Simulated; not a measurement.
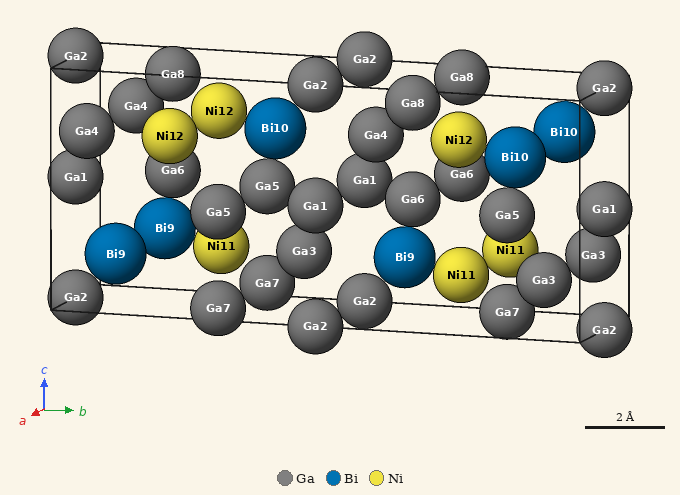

Figure 1. The structure as given in the input (spheres-only view of the cell 2 times as large as that of the calculation, set on its symmetry axes, seen slightly off an axis; atoms are numbered from 1 in the order of the input). An atom can appear more than once, as a periodic image.

**Run report: Ga4NiBi, geometry relaxation (part 1 of 3)**

The run: geometry relaxation of Ga4NiBi (Cmcm, 12 atoms in the cell). Method and program: DFT PBEsol, scalar-relativistic, plane waves, PAW, no spin polarisation.

The structure derives from a Materials Project entry. It belongs to a series of runs on one base structure; here: Lu -> Bi on all its sites, cell and atoms relaxed. Figures and captions count atoms from 1; the log counts them from 0 in places.

Log
```
Engine: dft, x86_64-unknown-linux-gnu
Pseudopotentials: kind: paw
Pseudopotential: Ga, paw, valence charge 13, recommended cutoff 420 eV (normal), Ga.paw
Pseudopotential: Bi, paw, valence charge 15, recommended cutoff 420 eV (normal), Bi.paw
Pseudopotential: Ni, paw, valence charge 18, recommended cutoff 420 eV (normal), Ni.paw
Functional definition: PBEsol
  exchange = pbesol_x
  correlation = pbesol_c
Crystal: 12 atoms, lattice volume = 174.446 Å³
Basis set: ecut = 420 eV, 3421 PW (Γ), exchange–correlation on 100×100×90 points (8 copies of the dense FFT grid, shifted against one another)
Bands: 102, of which v1, the nominal top of the filled ones, is band 85 counted from 1 (84 counted from 0)
Symmetry: 8 space group operations
Space group: Cmcm (ITA 63), of the structure as read, at distance tolerance 5.6e-5 Å
k-points: 39 of 144
Non-local potential: Ga, projectors of the file, l = 0: 2, l = 1: 2, l = 2: 3, l = 3: 1
Non-local potential: Bi, projectors of the file, l = 0: 2, l = 1: 2, l = 2: 2, l = 3: 2
Non-local potential: Ni, projectors of the file, l = 0: 3, l = 1: 2, l = 2: 3, l = 3: 1
PAW form: soft (Blöchl's): semilocal exchange-correlation on the pseudo side does not see the compensation charge
PAW frozen core: Ga, regenerated for the run's functional, and the local potential with it (the file was generated under x = pbe(κ = 0.804, μ = 0.2195149727645171), c = pbe(β = 0.06672455060314922))
PAW frozen core: Bi, regenerated for the run's functional, and the local potential with it (the file was generated under x = pbe(κ = 0.804, μ = 0.2195149727645171), c = pbe(β = 0.06672455060314922))
PAW frozen core: Ni, regenerated for the run's functional, and the local potential with it (the file was generated under x = pbe(κ = 0.804, μ = 0.2195149727645171), c = pbe(β = 0.06672455060314922))
PAW one-centre angular grid: Ga, 590 points (default); XC on 64 Gauss nodes
PAW one-centre angular grid: Bi, 590 points (default); XC on 64 Gauss nodes
PAW one-centre angular grid: Ni, 590 points (default); XC on 64 Gauss nodes
Initial density: superposition of atomic densities (neutral atoms: chi_scale 0, normalization atom), corrected by the library's trained network
Initial wavefunctions: pseudopotential atomic-orbital guess
Functional: x = pbesol(κ = 0.804, μ = 0.12345679012345678), c = pbesol(β = 0.046)
SCF iter   1: F=—  HF=-66037.241487 eV  |F-HF|=—  |Δ(HF+E_count)|=         —  Δρ=1.97e-2  dr2=5.27e-1  ethr=1.77e-3  ⟨swp⟩=5.5  Hψ=13853  notcnv=0  defer=99
preconditioner: auto → Kerker (q_TF=auto, 2.717 Å⁻¹)  [metal: Δε(μ)=0.040 eV  Ē_g=16.355 eV  σ=0.100 eV  W_gap=0.22  n_scr=58 (ndim 8)  ℏωp=34.9 eV  f_vac=0.000  D(μ)=2.48/eV (n_scr^D=8)]
SCF iter   2: F=—  HF=-66037.200269 eV  |F-HF|=—  |Δ(HF+E_count)|=   4.12e-2  Δρ=5.51e-3  dr2=5.96e-2  ethr=3.10e-4  ⟨swp⟩=2.0  Hψ=5051  notcnv=0  defer=353
SCF iter   3: F=—  HF=-66037.195101 eV  |F-HF|=—  |Δ(HF+E_count)|=   5.17e-3  Δρ=1.72e-3  dr2=9.12e-3  ethr=3.50e-5  ⟨swp⟩=1.5  Hψ=3672  notcnv=0  defer=353
SCF iter   4: F=—  HF=-66037.194051 eV  |F-HF|=—  |Δ(HF+E_count)|=   1.05e-3  Δρ=5.08e-4  dr2=1.17e-3  ethr=5.36e-6  ⟨swp⟩=2.0  Hψ=6159  notcnv=0  defer=353
SCF iter   5: F=—  HF=-66037.193876 eV  |F-HF|=—  |Δ(HF+E_count)|=   1.75e-4  Δρ=2.79e-4  dr2=2.24e-4  ethr=6.86e-7  ⟨swp⟩=2.0  Hψ=6556  notcnv=0  defer=353
SCF iter   6: F=—  HF=-66037.193840 eV  |F-HF|=—  |Δ(HF+E_count)|=   3.66e-5  Δρ=7.38e-5  dr2=2.66e-5  ethr=1.32e-7  ⟨swp⟩=2.0  Hψ=5083  notcnv=0  defer=353
SCF iter   7: F=—  HF=-66037.193786 eV  |F-HF|=—  |Δ(HF+E_count)|=   5.39e-5  Δρ=1.81e-5  dr2=1.57e-6  ethr=1.56e-8  ⟨swp⟩=2.1  Hψ=6026  notcnv=0  defer=354
SCF iter   8: F=—  HF=-66037.193786 eV  |F-HF|=—  |Δ(HF+E_count)|=   1.16e-7  Δρ=1.37e-5  dr2=2.44e-7  ethr=9.21e-10  ⟨swp⟩=2.0  Hψ=6330  notcnv=0  defer=355
SCF iter   9: F=-66037.193785 eV  HF=-66037.193785 eV  |F-HF|=3.61e-8  |Δ(HF+E_count)|=   2.76e-7  Δρ=3.48e-6  dr2=4.67e-8  ethr=5.88e-11  ⟨swp⟩=10.6  Hψ=21612  notcnv=0
SCF 1 converged in 9 iterations: F = -66037.193785 eV  dr2 = 4.67e-8
  greatest PAW one-centre occupation: 1.001 electrons in one spin orbital (limit 2), on the Ni atom at site 11 (counted from 0), in its partial waves of l = 1
relax step   1: F+E_penalty+E_count = -66037.19378534 eV  Δ(F+E_penalty+E_count) = +0.000e0 eV  max|allowed force component| = 4.874e-1 eV/Å  Δτ_max = 0.0000 Å  P = +27.860 GPa  Ω = 174.446 Å³  (9 SCF iters, dr2 threshold 1.00e-7 eV, accepted)
Crystal: 12 atoms, lattice volume = 197.013 Å³
Basis set: ecut = 420 eV, 3857 PW (Γ), exchange–correlation on 100×100×90 points (8 copies of the dense FFT grid, shifted against one another)
Initial density: handed on by an earlier stage of this run
Initial wavefunctions: those handed on with the density
iter 1 solved again at ethr=4.07e-4 eV; its pass at ethr=3.10e-3 eV (dr2=6.92e-1 eV) is discarded
SCF iter   1: F=—  HF=-66039.788491 eV  |F-HF|=—  |Δ(HF+E_count)|=         —  Δρ=1.40e-2  dr2=7.00e-1  ethr=4.07e-4  ⟨swp⟩=2.5  Hψ=25417  notcnv=0
preconditioner: auto → Kerker (q_TF=auto, 2.662 Å⁻¹)  [metal: Δε(μ)=0.031 eV  Ē_g=15.846 eV  σ=0.100 eV  W_gap=0.17  n_scr=62 (ndim 8)  ℏωp=32.8 eV  f_vac=0.000  D(μ)=3.22/eV (n_scr^D=14)]
SCF iter   2: F=—  HF=-66039.734390 eV  |F-HF|=—  |Δ(HF+E_count)|=   5.41e-2  Δρ=6.87e-3  dr2=2.55e-1  ethr=4.07e-4  ⟨swp⟩=1.8  Hψ=4365  notcnv=0
SCF iter   3: F=—  HF=-66039.694988 eV  |F-HF|=—  |Δ(HF+E_count)|=   3.94e-2  Δρ=3.65e-3  dr2=4.09e-2  ethr=1.50e-4  ⟨swp⟩=2.9  Hψ=6833  notcnv=0
SCF iter   4: F=—  HF=-66039.685813 eV  |F-HF|=—  |Δ(HF+E_count)|=   9.18e-3  Δρ=9.32e-4  dr2=3.01e-3  ethr=2.41e-5  ⟨swp⟩=2.0  Hψ=5676  notcnv=0
SCF iter   5: F=—  HF=-66039.685598 eV  |F-HF|=—  |Δ(HF+E_count)|=   2.15e-4  Δρ=6.32e-4  dr2=8.11e-4  ethr=1.77e-6  ⟨swp⟩=2.0  Hψ=6654  notcnv=0
SCF iter   6: F=—  HF=-66039.685337 eV  |F-HF|=—  |Δ(HF+E_count)|=   2.60e-4  Δρ=1.08e-4  dr2=4.73e-5  ethr=4.77e-7  ⟨swp⟩=2.2  Hψ=6716  notcnv=0
SCF iter   7: F=—  HF=-66039.685339 eV  |F-HF|=—  |Δ(HF+E_count)|=   1.65e-6  Δρ=4.58e-5  dr2=6.34e-6  ethr=2.78e-8  ⟨swp⟩=2.1  Hψ=6546  notcnv=0
SCF iter   8: F=-66039.685337 eV  HF=-66039.685338 eV  |F-HF|=8.36e-7  |Δ(HF+E_count)|=   1.33e-6  Δρ=1.44e-5  dr2=4.51e-7  ethr=7.06e-10  ⟨swp⟩=9.0  Hψ=21796  notcnv=0
SCF 2 converged in 8 iterations: F = -66039.685337 eV  dr2 = 4.51e-7
[... from here on the iterations of each SCF are left out, up to the last one ...]
relax step   2: F+E_penalty+E_count = -66039.68533687 eV  Δ(F+E_penalty+E_count) = -2.492e0 eV  max|allowed force component| = 5.096e-1 eV/Å  Δτ_max = 0.0561 Å  P = +8.558 GPa  Ω = 197.013 Å³  energy of the carried Pulay correction = -9.079e-3 eV  (8 SCF iters, dr2 threshold 1.20e-6 eV, accepted)
Crystal: 12 atoms, lattice volume = 208.719 Å³
Basis set: ecut = 420 eV, 4069 PW (Γ), exchange–correlation on 100×100×90 points (8 copies of the dense FFT grid, shifted against one another)
preconditioner: auto → Kerker (q_TF=auto, 2.637 Å⁻¹)  [metal: Δε(μ)=0.019 eV  Ē_g=15.544 eV  σ=0.100 eV  W_gap=0.10  n_scr=66 (ndim 8)  ℏωp=31.9 eV  f_vac=0.000  D(μ)=4.97/eV (n_scr^D=36)]
SCF 3 converged in 8 iterations: F = -66040.213388 eV  dr2 = 3.96e-7
relax step   3: F+E_penalty+E_count = -66040.21338818 eV  Δ(F+E_penalty+E_count) = -5.281e-1 eV  max|allowed force component| = 3.939e-1 eV/Å  Δτ_max = 0.0562 Å  P = +2.069 GPa  Ω = 208.719 Å³  energy of the carried Pulay correction = -1.337e-2 eV  (8 SCF iters, dr2 threshold 1.20e-6 eV, accepted)
Crystal: 12 atoms, lattice volume = 215.824 Å³
Basis set: ecut = 420 eV, 4229 PW (Γ), exchange–correlation on 100×100×90 points (8 copies of the dense FFT grid, shifted against one another)
preconditioner: auto → Kerker (q_TF=auto, 2.622 Å⁻¹)  [metal: Δε(μ)=0.025 eV  Ē_g=15.418 eV  σ=0.100 eV  W_gap=0.14  n_scr=66 (ndim 8)  ℏωp=31.4 eV  f_vac=0.000  D(μ)=6.26/eV (n_scr^D=44)]
SCF 4 converged in 9 iterations: F = -66040.381026 eV  dr2 = 1.03e-7
relax step   4: F+E_penalty+E_count = -66040.38102584 eV  Δ(F+E_penalty+E_count) = -1.676e-1 eV  max|allowed force component| = 1.984e-1 eV/Å  Δτ_max = 0.1109 Å  P = -1.068 GPa  Ω = 215.824 Å³  energy of the carried Pulay correction = -1.585e-2 eV  (9 SCF iters, dr2 threshold 1.20e-6 eV, accepted)
Crystal: 12 atoms, lattice volume = 214.225 Å³
Basis set: ecut = 420 eV, 4175 PW (Γ), exchange–correlation on 100×100×90 points (8 copies of the dense FFT grid, shifted against one another)
preconditioner: auto → Kerker (q_TF=auto, 2.625 Å⁻¹)  [metal: Δε(μ)=0.007 eV  Ē_g=15.439 eV  σ=0.100 eV  W_gap=0.04  n_scr=68 (ndim 8)  ℏωp=31.5 eV  f_vac=0.000  D(μ)=6.77/eV (n_scr^D=44)]
SCF 5 converged in 7 iterations: F = -66040.408613 eV  dr2 = 5.74e-7
relax step   5: F+E_penalty+E_count = -66040.40861327 eV  Δ(F+E_penalty+E_count) = -2.759e-2 eV  max|allowed force component| = 1.166e-1 eV/Å  Δτ_max = 0.0429 Å  P = -0.533 GPa  Ω = 214.225 Å³  energy of the carried Pulay correction = -1.530e-2 eV  (7 SCF iters, dr2 threshold 1.20e-6 eV, accepted)
Crystal: 12 atoms, lattice volume = 213.159 Å³
Basis set: ecut = 420 eV, 4171 PW (Γ), exchange–correlation on 100×100×90 points (8 copies of the dense FFT grid, shifted against one another)
preconditioner: auto → Kerker (q_TF=auto, 2.627 Å⁻¹)  [metal: Δε(μ)=0.008 eV  Ē_g=15.463 eV  σ=0.100 eV  W_gap=0.05  n_scr=64 (ndim 8)  ℏωp=31.6 eV  f_vac=0.000  D(μ)=6.64/eV (n_scr^D=44)]
SCF 6 converged in 7 iterations: F = -66040.427169 eV  dr2 = 6.45e-8
relax step   6: F+E_penalty+E_count = -66040.42716862 eV  Δ(F+E_penalty+E_count) = -1.856e-2 eV  max|allowed force component| = 9.059e-2 eV/Å  Δτ_max = 0.0185 Å  P = -0.216 GPa  Ω = 213.159 Å³  energy of the carried Pulay correction = -1.493e-2 eV  (7 SCF iters, dr2 threshold 1.20e-6 eV, accepted)
Crystal: 12 atoms, lattice volume = 211.803 Å³
Basis set: ecut = 420 eV, 4115 PW (Γ), exchange–correlation on 100×100×90 points (8 copies of the dense FFT grid, shifted against one another)
preconditioner: auto → Kerker (q_TF=auto, 2.630 Å⁻¹)  [metal: Δε(μ)=0.023 eV  Ē_g=15.502 eV  σ=0.100 eV  W_gap=0.13  n_scr=64 (ndim 8)  ℏωp=31.7 eV  f_vac=0.000  D(μ)=5.44/eV (n_scr^D=36)]
SCF 7 converged in 7 iterations: F = -66040.432214 eV  dr2 = 7.50e-7
relax step   7: F+E_penalty+E_count = -66040.43221362 eV  Δ(F+E_penalty+E_count) = -5.045e-3 eV  max|allowed force component| = 1.369e-1 eV/Å  Δτ_max = 0.0560 Å  P = +0.108 GPa  Ω = 211.803 Å³  energy of the carried Pulay correction = -1.446e-2 eV  (7 SCF iters, dr2 threshold 1.20e-6 eV, accepted)
Crystal: 12 atoms, lattice volume = 212.388 Å³
Basis set: ecut = 420 eV, 4167 PW (Γ), exchange–correlation on 100×100×90 points (8 copies of the dense FFT grid, shifted against one another)
preconditioner: auto → Kerker (q_TF=auto, 2.629 Å⁻¹)  [metal: Δε(μ)=0.015 eV  Ē_g=15.490 eV  σ=0.100 eV  W_gap=0.08  n_scr=64 (ndim 8)  ℏωp=31.6 eV  f_vac=0.000  D(μ)=6.44/eV (n_scr^D=44)]
SCF 8 converged in 7 iterations: F = -66040.439688 eV  dr2 = 1.75e-7
relax step   8: F+E_penalty+E_count = -66040.43968844 eV  Δ(F+E_penalty+E_count) = -7.475e-3 eV  max|allowed force component| = 1.926e-2 eV/Å  Δτ_max = 0.0399 Å  P = +0.056 GPa  Ω = 212.388 Å³  energy of the carried Pulay correction = -1.466e-2 eV  (7 SCF iters, dr2 threshold 1.17e-6 eV, accepted)
Basis set: ecut = 420 eV, 4167 PW (Γ), exchange–correlation on 108×108×100 points (8 copies of the dense FFT grid, shifted against one another)
Initial wavefunctions: pseudopotential atomic-orbital guess (no wavefunctions were taken with the density)
preconditioner: auto → Kerker (q_TF=auto, 2.629 Å⁻¹)  [metal: Δε(μ)=0.010 eV  Ē_g=15.486 eV  σ=0.100 eV  W_gap=0.06  n_scr=64 (ndim 8)  ℏωp=31.6 eV  f_vac=0.000  D(μ)=6.41/eV (n_scr^D=44)]
SCF 9 converged in 7 iterations: F = -66040.544498 eV  dr2 = 8.42e-9
relax step   9: F+E_penalty+E_count = -66040.54449806 eV  Δ(F+E_penalty+E_count) = -1.048e-1 eV  max|allowed force component| = 1.548e-2 eV/Å  Δτ_max = 0.0000 Å  P = +0.958 GPa  Ω = 212.388 Å³  stress off target by 2.46e0 GPa  SCF on the basis re-selected at this cell (its energy is not comparable with the rows above)  (7 SCF iters)
basis re-selected at this cell: Δ(F+E_penalty+E_count) = -1.048e-1 eV, ΔP = +0.902 GPa vs the last step (what re-selecting the basis moved, of the pressure what is left beyond the Pulay correction that the steps carried, after the strain that the cell walked since its last selection, with what the two solves' SCF thresholds leave and, on support functions, any second-order correction that the steps lacked; it is no measure of the basis error at this ecutwfc). The dense FFT grid was sized anew with the basis: this SCF ran on 54×54×50 points, the steps before it on 50×50×45, so part of this shift can come from that change (see relax.cell in the input reference). This SCF's stress stands 2.46e0 GPa from its target on what of the cell is left free (relax.cell.stress_tol is 5.00e-1 GPa) and its largest allowed force component is 1.55e-2 eV/Å (relax.f_tol is 5.00e-2 eV/Å): not within both, so this SCF does not close the relaxation
Crystal: 12 atoms, lattice volume = 213.993 Å³
Basis set: ecut = 420 eV, 4179 PW (Γ), exchange–correlation on 108×108×100 points (8 copies of the dense FFT grid, shifted against one another)
preconditioner: auto → Kerker (q_TF=auto, 2.626 Å⁻¹)  [metal: Δε(μ)=0.046 eV  Ē_g=15.458 eV  σ=0.100 eV  W_gap=0.25  n_scr=64 (ndim 8)  ℏωp=31.5 eV  f_vac=0.000  D(μ)=5.47/eV (n_scr^D=36)]
SCF 10 converged in 6 iterations: F = -66040.590797 eV  dr2 = 9.71e-7
relax step  10: F+E_penalty+E_count = -66040.59079718 eV  Δ(F+E_penalty+E_count) = -4.630e-2 eV  max|allowed force component| = 3.673e-2 eV/Å  Δτ_max = 0.0199 Å  P = +0.420 GPa  Ω = 213.993 Å³  energy of the carried Pulay correction = -5.036e-4 eV  (6 SCF iters, dr2 threshold 1.20e-6 eV, accepted)
Crystal: 12 atoms, lattice volume = 216.166 Å³
Basis set: ecut = 420 eV, 4215 PW (Γ), exchange–correlation on 108×108×100 points (8 copies of the dense FFT grid, shifted against one another)
preconditioner: auto → Kerker (q_TF=auto, 2.621 Å⁻¹)  [metal: Δε(μ)=0.013 eV  Ē_g=15.422 eV  σ=0.100 eV  W_gap=0.08  n_scr=68 (ndim 8)  ℏωp=31.3 eV  f_vac=0.000  D(μ)=5.31/eV (n_scr^D=36)]
SCF 11 converged in 6 iterations: F = -66040.597774 eV  dr2 = 8.86e-7
relax step  11: F+E_penalty+E_count = -66040.59777406 eV  Δ(F+E_penalty+E_count) = -6.977e-3 eV  max|allowed force component| = 3.227e-2 eV/Å  Δτ_max = 0.0070 Å  P = -0.291 GPa  Ω = 216.166 Å³  energy of the carried Pulay correction = -1.237e-3 eV  (6 SCF iters, dr2 threshold 1.20e-6 eV, accepted)
Crystal: 12 atoms, lattice volume = 215.078 Å³
Basis set: ecut = 420 eV, 4175 PW (Γ), exchange–correlation on 108×108×100 points (8 copies of the dense FFT grid, shifted against one another)
preconditioner: auto → Kerker (q_TF=auto, 2.623 Å⁻¹)  [metal: Δε(μ)=0.007 eV  Ē_g=15.433 eV  σ=0.100 eV  W_gap=0.04  n_scr=64 (ndim 8)  ℏωp=31.4 eV  f_vac=0.000  D(μ)=5.09/eV (n_scr^D=32)]
SCF 12 converged in 6 iterations: F = -66040.601221 eV  dr2 = 2.74e-7
relax step  12: F+E_penalty+E_count = -66040.60122094 eV  Δ(F+E_penalty+E_count) = -3.447e-3 eV  max|allowed force component| = 5.253e-3 eV/Å  Δτ_max = 0.0092 Å  P = +0.036 GPa  Ω = 215.078 Å³  energy of the carried Pulay correction = -8.586e-4 eV  (6 SCF iters, dr2 threshold 1.05e-6 eV, accepted)
Basis set: ecut = 420 eV, 4175 PW (Γ), exchange–correlation on 108×108×108 points (8 copies of the dense FFT grid, shifted against one another)
iter 1 solved again at ethr=1.01e-7 eV; its pass at ethr=3.10e-3 eV (dr2=1.71e-4 eV) is discarded
SCF iter   1: F=—  HF=-66040.601674 eV  |F-HF|=—  |Δ(HF+E_count)|=         —  Δρ=5.44e-4  dr2=1.39e-5  ethr=1.01e-7  ⟨swp⟩=3.9  Hψ=25745  notcnv=0
preconditioner: auto → Kerker (q_TF=auto, 2.623 Å⁻¹)  [metal: Δε(μ)=0.004 eV  Ē_g=15.435 eV  σ=0.100 eV  W_gap=0.02  n_scr=64 (ndim 8)  ℏωp=31.4 eV  f_vac=0.000  D(μ)=5.09/eV (n_scr^D=32)]
SCF iter   2: F=—  HF=-66040.601907 eV  |F-HF|=—  |Δ(HF+E_count)|=   2.33e-4  Δρ=2.76e-4  dr2=3.81e-6  ethr=8.18e-9  ⟨swp⟩=1.0  Hψ=3978  notcnv=0
SCF iter   3: F=—  HF=-66040.601994 eV  |F-HF|=—  |Δ(HF+E_count)|=   8.66e-5  Δρ=8.44e-6  dr2=8.92e-8  ethr=2.24e-9  ⟨swp⟩=1.0  Hψ=3978  notcnv=0
SCF iter   4: F=—  HF=-66040.601994 eV  |F-HF|=—  |Δ(HF+E_count)|=   6.47e-8  Δρ=2.28e-6  dr2=2.50e-8  ethr=5.25e-11  ⟨swp⟩=2.0  Hψ=7199  notcnv=0
iter 5 did not close the SCF: its close was put off for the readings that it lacked (scf_convergence_deferred on its scf_iter line)
SCF iter   5: F=-66040.601994 eV  HF=-66040.601994 eV  |F-HF|=6.26e-9  |Δ(HF+E_count)|=   1.96e-9  Δρ=9.46e-7  dr2=7.70e-9  ethr=1.47e-11  ⟨swp⟩=2.0  Hψ=6741  notcnv=0
SCF iter   6: F=-66040.601994 eV  HF=-66040.601994 eV  |F-HF|=3.49e-10  |Δ(HF+E_count)|=   1.64e-9  Δρ=2.87e-7  dr2=3.12e-10  ethr=4.53e-12  ⟨swp⟩=2.8  Hψ=13237  notcnv=0
SCF 13 converged in 6 iterations: F = -66040.601994 eV  dr2 = 3.12e-10
relax step  13: F+E_penalty+E_count = -66040.60199388 eV  Δ(F+E_penalty+E_count) = -7.729e-4 eV  max|allowed force component| = 5.144e-3 eV/Å  Δτ_max = 0.0000 Å  P = +0.029 GPa  Ω = 215.078 Å³  stress off target by 1.19e-1 GPa  SCF on the basis re-selected at this cell (its energy is not comparable with the rows above)  (6 SCF iters)
```

Cost: the PBEsol cell relaxation behind this (12 atoms in its input) took 30 s of wall time on 8 threads of AMD EPYC 9R45 (Zen 5), with a peak memory of 1.8 GiB. The command was `dft run input.yaml --threads 8 --pin off --max-ram 14336MiB --backend cpu --events-out ev --progress --plain --runs-dir out`. The host was shared, and the program was a development build.
